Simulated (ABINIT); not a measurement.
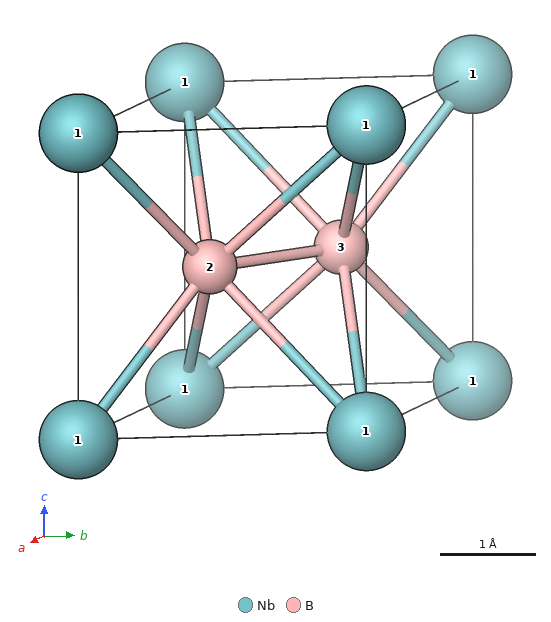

Figure 1. The structure as given in the input (ball-and-stick view of the cell of the calculation, seen slightly off an axis; atoms are numbered from 1 in the order of the input). Near neighbours in the crystal (not all of them lie inside the picture): Nb has 12 B at 2.43 Å; B has 3 B at 1.78 Å and 6 Nb at 2.43 Å.

## Geometry relaxation of NbB₂ (part 1 of 2)

NbB₂ (P6/mmm, 3 atoms in the cell), computed with Kohn-Sham DFT of a periodic cell, revPBE, JTH PAW PBE v2.0, no spin polarisation (ABINIT 10.8.3).

The structure derives from an entry of the Crystallography Open Database.

**What the program printed**
```
.Version 10.8.3 of ABINIT
 Symmetries : space group P6/m m m (#191); Bravais hP (primitive hexag.)
================================================================================
 Values of the parameters that define the memory need of the present run
     intxc =       0    ionmov =       2      iscf =      17    lmnmax =      18
     lnmax =       6     mgfft =      24  mpssoang =       3    mqgrid =    3001
     natom =       3  nloc_mem =       2    nspden =       1   nspinor =       1
    nsppol =       1      nsym =      24    n1xccc =       1    ntypat =       2
    occopt =       3   xclevel =       2
       mpw =         666          nfft =       13824          nkpt =          70
 PAW method is used; the additional fine FFT grid is defined by:
   mgfftf=        36    nfftf =     36864
================================================================================
================================================================================

--------------------------------------------------------------------------------
------------- Echo of variables that govern the present computation ------------
--------------------------------------------------------------------------------
 -outvars: echo values of preprocessed input variables --------
            acell      5.8316948246E+00  5.8316948246E+00  6.2474345723E+00 Bohr
              amu      9.29063800E+01  1.08110000E+01
          chkprim           0
      chksymtnons           0
          dilatmx      1.08000000E+00
             ecut      1.50000000E+01 Hartree
           ecutsm      5.00000000E-01 Hartree
           enunit           1
           ionmov           2
                       outvar_i_n : Printing only first  50 k-points.
              ixc          14
                       outvar_i_n : Printing only first  50 k-points.
         kptrlatt       10    0    0      0   10    0      0    0    8
          kptrlen      4.99794766E+01
            natom           3
            nband          14
            ngfft          24      24      24
          ngfftdg          32      32      36
             nkpt          70
            nstep         100
             nsym          24
            ntime          60
           ntypat           2
                       prtocc : prtvol=0, do not print more k-points.
           occopt           3
          optcell           1
        pawecutdg      3.00000000E+01 Hartree
          pawovlp      3.0000000000E+01
         pawxcdev           0
           prtden           0
        prtebands           0
           prteig           0
            prtwf           0
            rprim      1.0000000000E+00  0.0000000000E+00  0.0000000000E+00
                      -5.0000000000E-01  8.6602540380E-01  0.0000000000E+00
                       0.0000000000E+00  0.0000000000E+00  1.0000000000E+00
          spgroup         191
           tolmxf      2.00000000E-04
           tolsym      1.00000000E-06
           tolvrs      1.00000000E-09
           tsmear      1.83746611E-03 Hartree
            typat      1  2  2
           useylm           1
                       outvars : Printing only first  50 k-points.
           xangst      0.0000000000E+00  0.0000000000E+00  0.0000000000E+00
                       1.5430000000E+00  8.9085146538E-01  1.6530000000E+00
                       2.1231492200E-17  1.7817029308E+00  1.6530000000E+00
            xcart      0.0000000000E+00  0.0000000000E+00  0.0000000000E+00
                       2.9158474123E+00  1.6834652884E+00  3.1237172861E+00
                       4.0121705503E-17  3.3669305768E+00  3.1237172861E+00
             xred      0.0000000000E+00  0.0000000000E+00  0.0000000000E+00
                       6.6666666667E-01  3.3333333333E-01  5.0000000000E-01
                       3.3333333333E-01  6.6666666667E-01  5.0000000000E-01
            znucl       41.00000    5.00000

================================================================================

 chkinp: Checking input parameters for consistency.

================================================================================
== DATASET  1 ==================================================================

--- !DatasetInfo
iteration_state: {dtset: 1, }
dimensions: {natom: 3, nkpt: 70, mband: 14, nsppol: 1, nspinor: 1, nspden: 1, mpw: 666, }
cutoff_energies: {ecut:  15.0, pawecutdg:  30.0, }
electrons: {nelect:   1.90000000E+01, charge:   0.00000000E+00, occopt:   3.00000000E+00, tsmear:   1.83746611E-03, }
meta: {optdriver: 0, ionmov: 2, optcell: 1, iscf: 17, paral_kgb: 0, }
...

 Exchange-correlation functional for the present dataset will be:
  GGA: revPBE functional - ixc=14
  Zhang and Yang, PRL 80, 890 (1998)

 Real(R)+Recip(G) space primitive vectors, cartesian coordinates (Bohr,Bohr^-1):
 R(1)=  5.8316948  0.0000000  0.0000000  G(1)=  0.1714767  0.0990021  0.0000000
 R(2)= -2.9158474  5.0503959  0.0000000  G(2)=  0.0000000  0.1980043  0.0000000
 R(3)=  0.0000000  0.0000000  6.2474346  G(3)=  0.0000000  0.0000000  0.1600657
 Unit cell volume ucvol=  1.8400174E+02 bohr^3
 Angles (23,13,12)=  9.00000000E+01  9.00000000E+01  1.20000000E+02 degrees

 Coarse grid specifications (used for wave-functions):

 getcut: wavevector=  0.0000  0.0000  0.0000  ngfft=  24  24  24
         ecut(hartree)=     17.496   => boxcut(ratio)=   2.04021

 Fine grid specifications (used for densities):

 getcut: wavevector=  0.0000  0.0000  0.0000  ngfft=  32  32  36
         ecut(hartree)=     34.992   => boxcut(ratio)=   2.06066

--- Pseudopotential description ------------------------------------------------
- pspini: atom type   1  psp file is ./Nb.GGA_PBE-JTH.xml
 Pseudopotential format is: paw10
 basis_size (lnmax)=  6 (lmn_size= 18), orbitals=   0   0   1   1   2   2
 Spheres core radius: rc_sph= 2.22094190
 Shapefunction is BESSEL type: shapef(r,l)=aa(1,l)*jl(q(1,l)*r)+aa(2,l)*jl(q(2,l)*r)
 Radius for shape functions =  1.90969629
 Compensation charge density is not taken into account in XC energy/potential

- pspini: atom type   2  psp file is ./B.GGA_PBE-JTH.xml
 Pseudopotential format is: paw10
 basis_size (lnmax)=  4 (lmn_size=  8), orbitals=   0   0   1   1
 Spheres core radius: rc_sph= 1.70616958
 Shapefunction is SIN type: shapef(r)=[sin(pi*r/rshp)/(pi*r/rshp)]**2
 Radius for shape functions =  1.40269776
 Compensation charge density is not taken into account in XC energy/potential

   4.56948581E+02                                ecore*ucvol(ha*bohr**3)
--------------------------------------------------------------------------------

================================================================================

=== [ionmov= 2] Broyden-Fletcher-Goldfarb-Shanno method (forces)
================================================================================

--- Iteration: ( 1/60) Internal Cycle: (1/1)
--------------------------------------------------------------------------------

---SELF-CONSISTENT-FIELD CONVERGENCE--------------------------------------------

--- !BeginCycle
iteration_state: {dtset: 1, itime: 1, icycle: 1, }
solver: {iscf: 17, nstep: 100, nline: 4, wfoptalg: 10, }
tolerances: {tolvrs: 1.00E-09, }
...

     iter   Etot(hartree)      deltaE(h)  residm     nres2
 ETOT  1  -63.192076891040    -6.319E+01 3.632E-01 1.852E+01
 ETOT  2  -63.234752084364    -4.268E-02 4.826E-02 2.603E+00
 ETOT  3  -63.233183209811     1.569E-03 5.547E-03 3.011E-01
 ETOT  4  -63.233411743501    -2.285E-04 2.202E-03 2.577E-03
 ETOT  5  -63.233425722572    -1.398E-05 9.993E-04 6.716E-04
 ETOT  6  -63.233425349078     3.735E-07 6.617E-04 1.027E-04
 ETOT  7  -63.233424867022     4.821E-07 3.784E-04 2.520E-06
 ETOT  8  -63.233424870477    -3.454E-09 2.118E-04 9.320E-08
 ETOT  9  -63.233424871127    -6.506E-10 2.228E-04 1.149E-07
 ETOT 10  -63.233424870501     6.264E-10 1.089E-04 3.211E-09
 ETOT 11  -63.233424870495     5.784E-12 1.298E-04 7.551E-11

 At SCF step   11       nres2   =  7.55E-11 < tolvrs=  1.00E-09 =>converged.

 Cartesian components of stress tensor (hartree/bohr^3)
  sigma(1 1)= -3.36573911E-04  sigma(3 2)=  0.00000000E+00
  sigma(2 2)= -3.36573911E-04  sigma(3 1)=  0.00000000E+00
  sigma(3 3)= -2.91605754E-04  sigma(2 1)=  0.00000000E+00

--- !ResultsGS
iteration_state: {dtset: 1, itime: 1, icycle: 1, }
comment   : Summary of ground state results
lattice_vectors:
- [  5.8316948,   0.0000000,   0.0000000, ]
- [ -2.9158474,   5.0503959,   0.0000000, ]
- [  0.0000000,   0.0000000,   6.2474346, ]
lattice_lengths: [   5.83169,    5.83169,    6.24743, ]
lattice_angles: [ 90.000,  90.000, 120.000, ] # degrees, (23, 13, 12)
lattice_volume:   1.8400174E+02
convergence: {deltae:  5.784E-12, res2:  7.551E-11, residm:  1.298E-04, diffor: null, }
etotal    :  -6.32334249E+01
entropy   :   0.00000000E+00
fermie    :   5.52255324E-01
cartesian_stress_tensor: # hartree/bohr^3
- [ -3.36573911E-04,   0.00000000E+00,   0.00000000E+00, ]
- [  0.00000000E+00,  -3.36573911E-04,   0.00000000E+00, ]
- [  0.00000000E+00,   0.00000000E+00,  -2.91605754E-04, ]
pressure_GPa:   9.4613E+00
xred      :
- [  0.0000E+00,   0.0000E+00,   0.0000E+00, Nb]
- [  6.6667E-01,   3.3333E-01,   5.0000E-01,  B]
- [  3.3333E-01,   6.6667E-01,   5.0000E-01,  B]
cartesian_forces: # hartree/bohr
- [ -0.00000000E+00,  -0.00000000E+00,  -0.00000000E+00, ]
- [  5.77157521E-30,   1.66611025E-29,  -0.00000000E+00, ]
- [ -5.77157521E-30,  -1.66611025E-29,  -0.00000000E+00, ]
force_length_stats: {min:   0.00000000E+00, max:   1.76324535E-29, mean:   1.17549690E-29, }
...

 Integrated electronic density in atomic spheres:
 ------------------------------------------------
 Atom  Sphere_radius  Integrated_density
    1        2.22094         10.24866273
    2        1.70617          1.89774911
    3        1.70617          1.89774911

---OUTPUT-----------------------------------------------------------------------

 Cartesian coordinates (xcart) [bohr]
  0.00000000000000E+00  0.00000000000000E+00  0.00000000000000E+00
  2.91584741227571E+00  1.68346528842350E+00  3.12371728612556E+00
  4.01217055032818E-17  3.36693057684701E+00  3.12371728612556E+00
 Reduced coordinates (xred)
  0.00000000000000E+00  0.00000000000000E+00  0.00000000000000E+00
  6.66666666666667E-01  3.33333333333333E-01  5.00000000000000E-01
  3.33333333333333E-01  6.66666666666667E-01  5.00000000000000E-01
 Cartesian forces (fcart) [Ha/bohr]; max,rms= 1.66611E-29 8.31202E-30 (free atoms)
 -0.00000000000000E+00 -0.00000000000000E+00 -0.00000000000000E+00
  5.77157521133127E-30  1.66611025092520E-29 -0.00000000000000E+00
 -5.77157521133127E-30 -1.66611025092520E-29 -0.00000000000000E+00
 Gradient of E wrt nuclear positions in reduced coordinates (gred)
  0.00000000000000E+00 -0.00000000000000E+00  0.00000000000000E+00
 -3.36580652894298E-29 -6.73161305788597E-29 -0.00000000000000E+00
  3.36580652894298E-29  6.73161305788597E-29  0.00000000000000E+00
 Scale of Primitive Cell (acell) [bohr]
  5.83169482455142E+00  5.83169482455142E+00  6.24743457225113E+00
 Real space primitive translations (rprimd) [bohr]
  5.83169482455142E+00  0.00000000000000E+00  0.00000000000000E+00
 -2.91584741227571E+00  5.05039586527051E+00  0.00000000000000E+00
  0.00000000000000E+00  0.00000000000000E+00  6.24743457225113E+00
 Unitary Cell Volume (ucvol) [Bohr^3]=  1.84001738513288E+02
 Angles (23,13,12)= [degrees]
  9.00000000000000E+01  9.00000000000000E+01  1.19999999999554E+02
 Lengths [Bohr]
  5.83169482455142E+00  5.83169482463001E+00  6.24743457225113E+00
 Stress tensor in cartesian coordinates (strten) [Ha/bohr^3]
 -3.36573910919289E-04  0.00000000000000E+00  0.00000000000000E+00
  0.00000000000000E+00 -3.36573911392220E-04  0.00000000000000E+00
  0.00000000000000E+00  0.00000000000000E+00 -2.91605754437903E-04
 Total energy (etotal) [Ha]= -6.32334248704949E+01

--- Iteration: ( 2/60) Internal Cycle: (1/1)
--------------------------------------------------------------------------------

---SELF-CONSISTENT-FIELD CONVERGENCE--------------------------------------------

--- !BeginCycle
iteration_state: {dtset: 1, itime: 2, icycle: 1, }
solver: {iscf: 17, nstep: 100, nline: 4, wfoptalg: 10, }
tolerances: {tolvrs: 1.00E-09, }
...

     iter   Etot(hartree)      deltaE(h)  residm     nres2
 ETOT  1  -63.240337328177    -6.324E+01 1.428E-04 1.539E+00
 ETOT  2  -63.234764676380     5.573E-03 3.513E-04 2.965E-01
 ETOT  3  -63.234300199815     4.645E-04 8.149E-05 8.956E-03
 ETOT  4  -63.234340157356    -3.996E-05 7.406E-04 7.834E-04
 ETOT  5  -63.234340175482    -1.813E-08 4.768E-05 9.705E-06
 ETOT  6  -63.234340211487    -3.601E-08 9.041E-05 2.682E-06
 ETOT  7  -63.234340206497     4.991E-09 1.006E-05 3.822E-07
 ETOT  8  -63.234340206523    -2.619E-11 3.639E-05 6.001E-09
 ETOT  9  -63.234340206539    -1.661E-11 4.208E-06 9.747E-10

 At SCF step    9       nres2   =  9.75E-10 < tolvrs=  1.00E-09 =>converged.

 Cartesian components of stress tensor (hartree/bohr^3)
  sigma(1 1)= -3.12209200E-05  sigma(3 2)=  0.00000000E+00
  sigma(2 2)= -3.12209204E-05  sigma(3 1)=  0.00000000E+00
  sigma(3 3)= -1.88223066E-05  sigma(2 1)=  0.00000000E+00

--- !ResultsGS
iteration_state: {dtset: 1, itime: 2, icycle: 1, }
comment   : Summary of ground state results
lattice_vectors:
- [  5.8879563,   0.0000000,   0.0000000, ]
- [ -2.9439782,   5.0991197,   0.0000000, ]
- [  0.0000000,   0.0000000,   6.3077069, ]
lattice_lengths: [   5.88796,    5.88796,    6.30771, ]
lattice_angles: [ 90.000,  90.000, 120.000, ] # degrees, (23, 13, 12)
lattice_volume:   1.8937877E+02
convergence: {deltae: -1.661E-11, res2:  9.747E-10, residm:  4.208E-06, diffor: null, }
etotal    :  -6.32343402E+01
entropy   :   0.00000000E+00
fermie    :   5.35340863E-01
cartesian_stress_tensor: # hartree/bohr^3
- [ -3.12209200E-05,   0.00000000E+00,   0.00000000E+00, ]
- [  0.00000000E+00,  -3.12209204E-05,   0.00000000E+00, ]
- [  0.00000000E+00,   0.00000000E+00,  -1.88223066E-05, ]
pressure_GPa:   7.9696E-01
xred      :
- [  0.0000E+00,   0.0000E+00,   0.0000E+00, Nb]
- [  6.6667E-01,   3.3333E-01,   5.0000E-01,  B]
- [  3.3333E-01,   6.6667E-01,   5.0000E-01,  B]
cartesian_forces: # hartree/bohr
- [ -5.71642579E-30,  -3.30037997E-30,  -0.00000000E+00, ]
- [  2.85821289E-29,   2.31026598E-29,  -0.00000000E+00, ]
- [ -2.28657032E-29,  -1.98022798E-29,  -0.00000000E+00, ]
force_length_stats: {min:   6.60075994E-30, max:   3.67514759E-29, mean:   2.45335726E-29, }
...

 Integrated electronic density in atomic spheres:
```

The command was `abinit run.abi > log 2>&1`.
